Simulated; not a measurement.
**Co3Sn2: energy against volume**

This session on Co3Sn2 sets out to follow energy and moments against volume.

Method: DFT PBEsol, scalar-relativistic, plane waves, PAW.

3 further runs of the same task are left out: 3 that didn't finish.

## Step 1: The structure to begin with

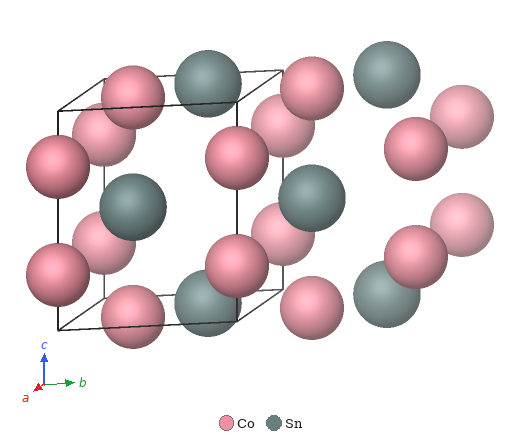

The starting structure, seen slightly off an axis (cobalt pink, tin teal). 1×2×1 cells are drawn. Atoms on the faces are drawn again on the opposite ones.

As a file:

```xyz
5
Lattice="4.2230 0.0000 0.0000 -2.1115 3.6572 0.0000 0.0000 0.0000 5.0669" Properties=species:S:1:pos:R:3 pbc="T T T"
Co    0.0000    0.0000    3.7817
Co    0.0000    0.0000    1.2852
Co    2.1115    1.2191    0.0000
Sn    2.1115    1.2191    2.5334
Sn    0.0000    2.4381    0.0000
```

Source of the structure: the Materials Project (structure only). It is taken as it stands there.

## Step 2: The base input

File input.yaml:

```yaml
crystal:
  lattice:
    - [4.2229921449, 0.0, 0.0]
    - [-2.1114960725, 3.6572184775, 0.0]
    - [0.0, 0.0, 5.066854]
  atoms:
    - { symbol: Co, position: [0.0, 0.0, 0.746357], spin: 1.28 }
    - { symbol: Co, position: [0.0, 0.0, 0.253643], spin: 1.28 }
    - { symbol: Co, position: [0.66666667, 0.33333333, 0.0], spin: 0.61 }
    - { symbol: Sn, position: [0.66666667, 0.33333333, 0.5] }
    - { symbol: Sn, position: [0.33333333, 0.66666667, 0.0] }
basis:
  ecutwfc: 420
kpoints:
  mp_grid: { grid: [12, 12, 8] }
hamiltonian:
  xc: pbesol
scf:
  occupations: { method: gaussian, width: 0.1 }
output:
  forces: true
  stress: true
  eigenvalues: true
  populations: true
  write_density: true
  write_potential: true
  elf: true
  volumetric_format: npy
magnetization:
  spin_polarized: true
```

Its results, from an earlier run: -5435.6682 eV/atom at zero smearing, pressure -5.88 GPa, largest force 0.002 eV/Å, no gap on the mesh, site moments Co +1.14 (×2), Co +0.50 μB, in 17 SCF cycles and 2.5 min.

## Step 3: V/V0 = 0.8, start: ferromagnetic

File input.yaml:

```yaml
crystal:
  lattice:
    - [3.9202786369, 0.0, 0.0]
    - [-1.9601393185, 3.3950608894, 0.0]
    - [0.0, 0.0, 4.7036505896]
  atoms:
    - { symbol: Co, position: [0.0, 0.0, 0.746357], spin: 3.0 }
    - { symbol: Co, position: [0.0, 0.0, 0.253643], spin: 3.0 }
    - { symbol: Co, position: [0.6666666667, 0.3333333333, 0.0], spin: 3.0 }
    - { symbol: Sn, position: [0.6666666667, 0.3333333333, 0.5] }
    - { symbol: Sn, position: [0.3333333333, 0.6666666667, 0.0] }
basis:
  ecutwfc: 420
kpoints:
  mp_grid: { grid: [12, 12, 8] }
hamiltonian:
  xc: pbesol
scf:
  occupations: { method: gaussian, width: 0.1 }
  lower_state_search: "off"
output:
  forces: true
  stress: true
  eigenvalues: true
  populations: true
magnetization:
  spin_polarized: true
```

The run is started by

```
$ dft run input.yaml --threads 1 --pin off --max-ram 2560MiB --backend cpu --events-out ev --progress --plain --runs-dir out
```

Output (excerpt; [...] marks lines left out):

```text
Warning: RAYON_NUM_THREADS=1 ignored (pool sized by the plan → 1); use --threads N
[...]
Pseudopotentials: kind: paw
Pseudopotential: Co, paw, valence charge 17, recommended cutoff 420 eV (normal), Co.paw
Pseudopotential: Sn, paw, valence charge 14, recommended cutoff 420 eV (normal), Sn.paw
Functional definition: PBEsol
[...]
Crystal: 5 atoms, lattice volume = 62.604 Å³
Basis set: ecut = 420 eV, 1239 PW (Γ), exchange–correlation on 54×54×64 points (8 copies of the dense FFT grid, shifted against one another)
Bands: 53, of which v1, the nominal top of the filled ones, is band 40 counted from 1 (39 counted from 0)
Symmetry: 12 space group operations
Space group: P-6m2 (ITA 187), of the structure as read, at distance tolerance 4.0e-5 Å
Magnetic group: BNS 187.209 (UNI 1439), of the structure as read, at distance tolerance 4.0e-5 Å
k-points: 95 of 1152 (time reversal used)
[...]
Starting moments: Σ|m| = 9 μB on 3 of 5 sites
[...]
SCF iter   1: F=—  HF=-27177.072567 eV  |F-HF|=—  |Δ(HF+E_count)|=         —  Δρ=2.08e-1 (↑1.16e-1 ↓2.08e-1)  dr2=1.17e1  dr2_m=1.43e1  M=3.510 μB ∫|m|=4.097 μB  β_m=0.30  ethr=3.10e-3  ⟨swp⟩=8.3  Hψ=41291  notcnv=0  defer=95
[...]
spin=Collinear: Kerker preconditioning applied to the charge; magnetization (m = ρ↑ − ρ↓) channel mixes plain (no charge-response kernel on spin).
[...]
SCF converged after 18 iterations
Magnetization: 1.5032 μB (40.2516 up, 38.7484 down)
Absolute magnetization: 1.7249 μB (∫|ρ↑−ρ↓|, with the PAW one-centre terms)
Spin contamination: 0.0324 ħ² per cell (⟨S²⟩ above its minimum at these occupations)
Per-site moments (μB) at R_I (Å): [(0.6644689665270881, 0.955991229849222), (0.6644689665270884, 0.955991229849222), (0.2565005003817583, 0.9336417445944641), (-0.012462050776627275, 0.970127934105), (-0.009581172449758061, 0.9336417445944641)]
Free energy (F): -27177.040519 eV
[...]
E sigma→0 (E₀):  -27177.030956 eV
Entropy (-TS):   -0.019126 eV (-3.825 meV/atom)
Fermi energy:    19.815772 eV
[...]
--- Forces (eV/Å), atoms counted from 1 ---
  atom   1  Co     0.00000000    -0.00000000    -0.10852725
  atom   2  Co     0.00000000    -0.00000000     0.10852725
  atom   3  Co     0.00000000     0.00000000     0.00000000
  atom   4  Sn    -0.00000000     0.00000000     0.00000000
  atom   5  Sn     0.00000000     0.00000000     0.00000000
[...]
--- Stress (GPa, compression-positive) ---
       42.258626       0.000000       0.000000
        0.000000      42.258626       0.000000
        0.000000       0.000000      43.755184
  P = ⅓ Tr σ = 42.7575 GPa (427.575 kbar)
--- Band table (eV; the first three rows and the last of 190) ---
[...]
--- Löwdin populations: 5 sites ---
  site symbol       q [e]    m [muB]
     0     Co     16.6578     0.6713
     1     Co     16.6578     0.6713
     2     Co     16.7750     0.2594
     3     Sn     14.1902    -0.0364
     4     Sn     14.1323    -0.0311
  spilling = 0.007429 (of n_electrons = 79.000000)
```

Run time: 1.8 min. Hardware: 1 thread of Arm Neoverse V2, shared host; peak memory 0.65 GiB.

Read-out: -5435.4062 eV/atom at zero smearing, pressure 42.76 GPa, largest force 0.109 eV/Å and no gap on the mesh. Site moments in spheres: Co +0.66 (×2), Co +0.26 μB; cell moment 1.50 μB.

## Step 4: V/V0 = 0.86, start: ferromagnetic

Edit input.yaml of step 3 so:

```diff
@@ -2,5 +2,5 @@
   lattice:
-    - [3.9202786369, 0.0, 0.0]
-    - [-1.9601393185, 3.3950608894, 0.0]
-    - [0.0, 0.0, 4.7036505896]
+    - [4.01593268, 0.0, 0.0]
+    - [-2.00796634, 3.4778997208, 0.0]
+    - [0.0, 0.0, 4.8184187574]
   atoms:
```

The run is started by

```
$ dft run input.yaml --threads 1 --pin off --max-ram 2560MiB --backend cpu --events-out ev --progress --plain --runs-dir out
```

Output:

```text
Warning: RAYON_NUM_THREADS=1 ignored (pool sized by the plan → 1); use --threads N
Engine: dft, aarch64-unknown-linux-gnu
Pseudopotentials: kind: paw
Pseudopotential: Co, paw, valence charge 17, recommended cutoff 420 eV (normal), Co.paw
Pseudopotential: Sn, paw, valence charge 14, recommended cutoff 420 eV (normal), Sn.paw
Functional definition: PBEsol
  exchange = pbesol_x
  correlation = pbesol_c
Crystal: 5 atoms, lattice volume = 67.299 Å³
Basis set: ecut = 420 eV, 1325 PW (Γ), exchange–correlation on 54×54×72 points (8 copies of the dense FFT grid, shifted against one another)
Bands: 53, of which v1, the nominal top of the filled ones, is band 40 counted from 1 (39 counted from 0)
Symmetry: 12 space group operations
Space group: P-6m2 (ITA 187), of the structure as read, at distance tolerance 4.1e-5 Å
Magnetic group: BNS 187.209 (UNI 1439), of the structure as read, at distance tolerance 4.1e-5 Å
k-points: 95 of 1152 (time reversal used)
Non-local potential: Co, projectors of the file, l = 0: 3, l = 1: 2, l = 2: 3, l = 3: 1
Non-local potential: Sn, projectors of the file, l = 0: 2, l = 1: 2, l = 2: 2, l = 3: 2
PAW form: soft (Blöchl's): semilocal exchange-correlation on the pseudo side does not see the compensation charge
PAW frozen core: Co, regenerated for the run's functional, and the local potential with it (the file was generated under x = pbe(κ = 0.804, μ = 0.2195149727645171), c = pbe(β = 0.06672455060314922))
PAW frozen core: Sn, regenerated for the run's functional, and the local potential with it (the file was generated under x = pbe(κ = 0.804, μ = 0.2195149727645171), c = pbe(β = 0.06672455060314922))
PAW one-centre angular grid: Co, 590 points (default); XC on 64 Gauss nodes
PAW one-centre angular grid: Sn, 590 points (default); XC on 64 Gauss nodes
Initial density: superposition of atomic densities (chi_scale 0.1, normalization cell)
Starting moments: Σ|m| = 9 μB on 3 of 5 sites
Initial wavefunctions: pseudopotential atomic-orbital guess
Functional: x = pbesol(κ = 0.804, μ = 0.12345679012345678), c = pbesol(β = 0.046)
SCF iter   1: F=—  HF=-27178.094501 eV  |F-HF|=—  |Δ(HF+E_count)|=         —  Δρ=1.93e-1 (↑1.04e-1 ↓1.93e-1)  dr2=1.14e1  dr2_m=1.29e1  M=3.743 μB ∫|m|=4.342 μB  β_m=0.30  ethr=3.10e-3  ⟨swp⟩=8.2  Hψ=40711  notcnv=0  defer=93
preconditioner: auto → Kerker (q_TF=auto, 2.802 Å⁻¹)  [metal: Δε(μ)=0.004 eV  Ē_g=16.095 eV  σ=0.100 eV  W_gap=0.02  n_scr=22 (ndim 8)  ℏωp=33.6 eV  f_vac=0.000  D(μ)=8.89/eV (n_scr^D=120)]
spin=Collinear: Kerker preconditioning applied to the charge; magnetization (m = ρ↑ − ρ↓) channel mixes plain (no charge-response kernel on spin).
SCF iter   2: F=—  HF=-27177.187346 eV  |F-HF|=—  |Δ(HF+E_count)|=   9.07e-1  Δρ=1.40e-1 (↑1.40e-1 ↓1.36e-1)  dr2=5.14e0  dr2_m=1.05e1  M=4.081 μB ∫|m|=4.759 μB  β_m=0.30  ethr=3.10e-3  ⟨swp⟩=2.8  Hψ=20388  notcnv=0  defer=1105
Mixer restart at iter 2: flushing history
spin-set hold released at iteration 2 (the charge has settled, or the pull on large starting moments outlasts its swing): the magnetisation degrees of freedom join the quasi-Newton model from the next iteration; the mixer history was flushed
SCF iter   3: F=—  HF=-27177.799712 eV  |F-HF|=—  |Δ(HF+E_count)|=   6.12e-1  Δρ=1.39e-1 (↑1.04e-1 ↓1.39e-1)  dr2=8.84e0  dr2_m=7.27e0  M=3.789 μB ∫|m|=4.513 μB  β_m=0.47  ethr=3.10e-3  ⟨swp⟩=2.1  Hψ=15198  notcnv=0  defer=1107
SCF iter   4: F=—  HF=-27179.082027 eV  |F-HF|=—  |Δ(HF+E_count)|=    1.28e0  Δρ=1.95e-1 (↑1.08e-1 ↓1.95e-1)  dr2=3.31e1  dr2_m=6.02e0  M=3.207 μB ∫|m|=3.770 μB  β_m=0.23  ethr=3.10e-3  ⟨swp⟩=3.0  Hψ=17946  notcnv=0  defer=1100
SCF iter   5: F=—  HF=-27177.978599 eV  |F-HF|=—  |Δ(HF+E_count)|=    1.10e0  Δρ=4.86e-2 (↑4.86e-2 ↓4.09e-2)  dr2=1.25e0  dr2_m=9.43e-1  M=2.801 μB ∫|m|=3.389 μB  β_m=0.33  ethr=3.10e-3  ⟨swp⟩=2.5  Hψ=15466  notcnv=0  defer=1087
SCF iter   6: F=—  HF=-27177.962221 eV  |F-HF|=—  |Δ(HF+E_count)|=   1.64e-2  Δρ=1.54e-2 (↑1.54e-2 ↓1.13e-2)  dr2=1.73e-1  dr2_m=6.27e-2  M=2.022 μB ∫|m|=2.488 μB  β_m=0.67  ethr=1.58e-3  ⟨swp⟩=2.2  Hψ=12623  notcnv=0  defer=1092
SCF iter   7: F=—  HF=-27177.964021 eV  |F-HF|=—  |Δ(HF+E_count)|=   1.80e-3  Δρ=1.12e-2 (↑4.51e-3 ↓1.12e-2)  dr2=1.08e-1  dr2_m=1.27e-2  M=1.637 μB ∫|m|=1.934 μB  β_m=0.69  ethr=2.19e-4  ⟨swp⟩=2.1  Hψ=14498  notcnv=0  defer=1076
SCF iter   8: F=—  HF=-27177.959988 eV  |F-HF|=—  |Δ(HF+E_count)|=   4.03e-3  Δρ=3.55e-3 (↑3.55e-3 ↓3.32e-3)  dr2=3.78e-3  dr2_m=6.59e-3  M=1.674 μB ∫|m|=1.949 μB  β_m=0.68  ethr=1.37e-4  ⟨swp⟩=2.0  Hψ=11771  notcnv=0  defer=1055
SCF iter   9: F=—  HF=-27177.961804 eV  |F-HF|=—  |Δ(HF+E_count)|=   1.82e-3  Δρ=2.87e-3 (↑2.87e-3 ↓1.59e-3)  dr2=7.78e-3  dr2_m=1.69e-3  M=1.736 μB ∫|m|=2.012 μB  β_m=0.84  ethr=4.79e-6  ⟨swp⟩=1.7  Hψ=10761  notcnv=0  defer=1055
SCF iter  10: F=—  HF=-27177.962187 eV  |F-HF|=—  |Δ(HF+E_count)|=   3.83e-4  Δρ=2.81e-3 (↑1.46e-3 ↓2.81e-3)  dr2=9.79e-3  dr2_m=3.82e-4  M=1.763 μB ∫|m|=2.044 μB  β_m=0.92  ethr=4.79e-6  ⟨swp⟩=2.0  Hψ=12750  notcnv=0  defer=1055
SCF iter  11: F=—  HF=-27177.961804 eV  |F-HF|=—  |Δ(HF+E_count)|=   3.83e-4  Δρ=1.05e-3 (↑3.25e-4 ↓1.05e-3)  dr2=8.56e-4  dr2_m=1.49e-4  M=1.779 μB ∫|m|=2.064 μB  β_m=0.95  ethr=4.79e-6  ⟨swp⟩=1.0  Hψ=9007  notcnv=0  defer=1055
SCF iter  12: F=—  HF=-27177.961805 eV  |F-HF|=—  |Δ(HF+E_count)|=   1.14e-6  Δρ=5.69e-4 (↑2.06e-4 ↓5.69e-4)  dr2=2.55e-4  dr2_m=3.21e-5  M=1.790 μB ∫|m|=2.077 μB  β_m=0.97  ethr=1.08e-6  ⟨swp⟩=1.3  Hψ=9210  notcnv=0  defer=1055
SCF iter  13: F=—  HF=-27177.961799 eV  |F-HF|=—  |Δ(HF+E_count)|=   6.25e-6  Δρ=1.97e-4 (↑1.97e-4 ↓1.78e-4)  dr2=4.61e-5  dr2_m=3.48e-6  M=1.793 μB ∫|m|=2.082 μB  β_m=0.90  ethr=3.22e-7  ⟨swp⟩=2.0  Hψ=11596  notcnv=0  defer=1055
SCF iter  14: F=—  HF=-27177.961783 eV  |F-HF|=—  |Δ(HF+E_count)|=   1.58e-5  Δρ=1.18e-4 (↑3.75e-5 ↓1.18e-4)  dr2=7.94e-6  dr2_m=2.25e-6  M=1.793 μB ∫|m|=2.082 μB  β_m=0.95  ethr=5.84e-8  ⟨swp⟩=1.9  Hψ=10647  notcnv=0  defer=1055
SCF iter  15: F=—  HF=-27177.961782 eV  |F-HF|=—  |Δ(HF+E_count)|=   4.19e-7  Δρ=5.06e-5 (↑1.45e-5 ↓5.06e-5)  dr2=1.75e-6  dr2_m=3.08e-7  M=1.793 μB ∫|m|=2.082 μB  β_m=0.96  ethr=1.01e-8  ⟨swp⟩=1.4  Hψ=9428  notcnv=0  defer=1055
SCF iter  16: F=—  HF=-27177.961782 eV  |F-HF|=—  |Δ(HF+E_count)|=   1.10e-8  Δρ=3.85e-5 (↑3.28e-5 ↓3.85e-5)  dr2=2.59e-6  dr2_m=9.87e-9  M=1.793 μB ∫|m|=2.082 μB  β_m=0.82  ethr=2.21e-9  ⟨swp⟩=2.0  Hψ=11832  notcnv=0  defer=1055
SCF iter  17: F=—  HF=-27177.961782 eV  |F-HF|=—  |Δ(HF+E_count)|=   1.38e-7  Δρ=1.74e-5 (↑1.46e-5 ↓1.74e-5)  dr2=4.98e-7  dr2_m=3.04e-9  M=1.793 μB ∫|m|=2.082 μB  β_m=0.91  ethr=2.21e-9  ⟨swp⟩=1.0  Hψ=8986  notcnv=0  defer=1055
iter 18 met the thresholds in force, and the SCF goes on: an eigenvalue changes by 0.93 meV, over its tolerance of 0.50 meV (output.eigenvalues, Limitations)
SCF iter  18: F=-27177.961782 eV  HF=-27177.961782 eV  |F-HF|=4.55e-8  |Δ(HF+E_count)|=   4.49e-8  Δρ=5.38e-6 (↑4.07e-6 ↓5.38e-6)  dr2=4.82e-8  dr2_m=3.73e-10  M=1.793 μB ∫|m|=2.082 μB  β_m=0.77  ethr=1.27e-10  ⟨swp⟩=9.8  Hψ=42724  notcnv=0
SCF iter  19: F=-27177.961782 eV  HF=-27177.961782 eV  |F-HF|=6.91e-10  |Δ(HF+E_count)|=   3.74e-9  Δρ=7.31e-7 (↑3.05e-7 ↓7.31e-7)  dr2=8.48e-10  dr2_m=5.63e-11  M=1.793 μB ∫|m|=2.082 μB  ethr=6.11e-11  ⟨swp⟩=2.0  Hψ=27274  notcnv=0
SCF 1 converged in 19 iterations: F = -27177.961782 eV  dr2 = 8.48e-10
SCF converged after 19 iterations
an eigenvalue changed by more than its tolerance at an iteration that met the thresholds in force, so the SCF went on 1 time: the last check found none over its tolerance
Magnetization: 1.7928 μB (40.3964 up, 38.6036 down)
Absolute magnetization: 2.0820 μB (∫|ρ↑−ρ↓|, with the PAW one-centre terms)
Spin contamination: 0.0440 ħ² per cell (⟨S²⟩ above its minimum at these occupations)
Per-site moments (μB) at R_I (Å): [(0.7970581973039031, 0.9793172315988534), (0.7970581973039027, 0.9793172315988534), (0.3144897842277487, 0.9564224232156168), (-0.016550902585560672, 0.99379886871375), (-0.012727252926550477, 0.9564224232156168)]
Free energy (F): -27177.961782 eV
Harris-Foulkes:  -27177.961782 eV  (|F-HF|=6.91e-10)
Internal energy: -27177.943264 eV  (E = F + TS)
E sigma→0 (E₀):  -27177.952523 eV
Entropy (-TS):   -0.018518 eV (-3.704 meV/atom)
Fermi energy:    18.161763 eV
--- Per-component energies (eV) ---
  E_band       = -697.919370
  E_kinetic    = 1762.202007
  E_local      = -11028.914585  (includes V_loc(G=0)·N_el)
  E_nonlocal   = 1324.712835
  E_hartree    = 5132.932205
  E_xc         = -1238.248028
  E_vxc        = -816.731557  (∫ρ·V_xc dr)
  E_paw        = -12597.907791  (= ΣΔE_a)
  E_vpaw       = -2205.054961  (= ΣTr[D̂ρ^β])
  E_aug_tail   = 0.000221  (compensation charges beyond the density's cutoff)
  E_ewald      = -10533.855065
  E_core_change = 1.134937  (= ΣΔE_core)
  E_smearing   = -0.018518  (= −TS)
  E_closure    = 0.000000  (closes the sum)
  Σ components = -27177.961782   (vs F -27177.961782, Δ=0.00e0)
--- Forces (eV/Å), atoms counted from 1 ---
  atom   1  Co     0.00000000    -0.00000000    -0.07482547
  atom   2  Co     0.00000000    -0.00000000     0.07482547
  atom   3  Co    -0.00000000    -0.00000000     0.00000000
  atom   4  Sn     0.00000000     0.00000000     0.00000000
  atom   5  Sn    -0.00000000    -0.00000000     0.00000000
  max |Σ_I F_I| component: 2.36e-16 eV/Å
--- Stress (GPa, compression-positive) ---
       21.294799       0.000000       0.000000
        0.000000      21.294799       0.000000
        0.000000       0.000000      21.716122
  P = ⅓ Tr σ = 21.4352 GPa (214.352 kbar)
--- Band table (eV; the first three rows and the last of 190) ---
  k-point 0 ↑: bands = ["-76.6394", "-76.6098", "-76.3080", "-40.4705", "-40.2251", "-39.9538", "-39.9538", "-39.9184", "-39.9184", "-39.8173", "-39.7869", "-39.7869", "-3.0627", "-3.0304", "-3.0304", "-2.9976", "-2.9976", "-2.8983", "-2.7831", "-2.7831", "-2.7708", "-2.7708", "6.0214", "11.6335", "12.6902", "13.8212", "13.8212", "14.8386", "15.2399", "15.2399", "15.5529", "15.5529", "16.3102", "16.3102", "17.2265", "17.2265", "17.6860", "17.6860", "17.8123", "19.0974", "20.7330", "20.7330", "22.1004", "22.4034", "22.4034", "24.0160", "24.3997", "25.3334", "25.3334", "27.0485", "27.0485", "27.8762", "29.9373"]
  k-point 1 ↑: bands = ["-76.6383", "-76.6109", "-76.3080", "-40.4614", "-40.2343", "-39.9526", "-39.9526", "-39.9198", "-39.9198", "-39.8175", "-39.7867", "-39.7867", "-3.0607", "-3.0308", "-3.0308", "-2.9974", "-2.9974", "-2.8934", "-2.7869", "-2.7869", "-2.7663", "-2.7663", "6.1259", "10.8698", "13.3316", "13.8538", "13.8538", "14.9375", "15.1777", "15.1777", "15.5930", "15.5930", "16.2672", "16.2672", "17.2458", "17.2458", "17.6504", "17.6504", "17.6782", "19.3319", "20.8846", "20.8846", "22.1709", "22.4455", "22.4455", "23.6719", "24.5673", "25.0897", "25.0897", "26.5814", "26.5814", "27.4789", "30.3293"]
  k-point 2 ↑: bands = ["-76.6352", "-76.6140", "-76.3079", "-40.4356", "-40.2604", "-39.9491", "-39.9491", "-39.9236", "-39.9236", "-39.8181", "-39.7864", "-39.7864", "-3.0561", "-3.0301", "-3.0301", "-2.9992", "-2.9992", "-2.8812", "-2.7891", "-2.7891", "-2.7619", "-2.7619", "6.4352", "9.7695", "13.9447", "13.9447", "14.0427", "15.0259", "15.0259", "15.2250", "15.6885", "15.6885", "16.1691", "16.1691", "17.2844", "17.2844", "17.3597", "17.5636", "17.5636", "19.9159", "21.2976", "21.2976", "22.4310", "22.5595", "22.5595", "23.1318", "24.5555", "24.5555", "24.7440", "25.7003", "25.7003", "26.7455", "29.1399"]
  k-point 94 ↓: bands = ["-75.9314", "-75.6908", "-75.6857", "-39.4450", "-39.4435", "-39.4428", "-39.2926", "-39.2503", "-39.0999", "-39.0962", "-39.0959", "-39.0889", "-3.0305", "-3.0248", "-3.0239", "-3.0162", "-3.0070", "-2.8358", "-2.8243", "-2.8149", "-2.7766", "-2.7757", "9.9166", "10.4929", "12.1048", "13.0349", "13.2228", "13.7168", "15.1599", "16.0129", "16.3199", "16.3371", "16.6120", "16.6924", "17.0719", "17.1588", "17.3702", "17.9006", "17.9697", "18.1038", "18.4587", "18.4624", "19.2922", "25.4140", "26.5172", "27.4459", "27.5299", "27.8385", "28.0305", "28.6669", "28.6764", "28.9480", "29.0351"]
--- Löwdin populations: 5 sites ---
  site symbol       q [e]    m [muB]
     0     Co     16.6314     0.8032
     1     Co     16.6314     0.8032
     2     Co     16.7475     0.3169
     3     Sn     14.2268    -0.0483
     4     Sn     14.1764    -0.0419
  spilling = 0.007424 (of n_electrons = 79.000000)
```

It took 2.1 min on 1 thread of Arm Neoverse V2, shared host; peak memory 0.68 GiB.

Read-out: -5435.5905 eV/atom at zero smearing, pressure 21.44 GPa, largest force 0.075 eV/Å and no gap on the mesh. Site moments in spheres: Co +0.80 (×2), Co +0.31 μB; cell moment 1.79 μB.

[end of part 1 of 2]
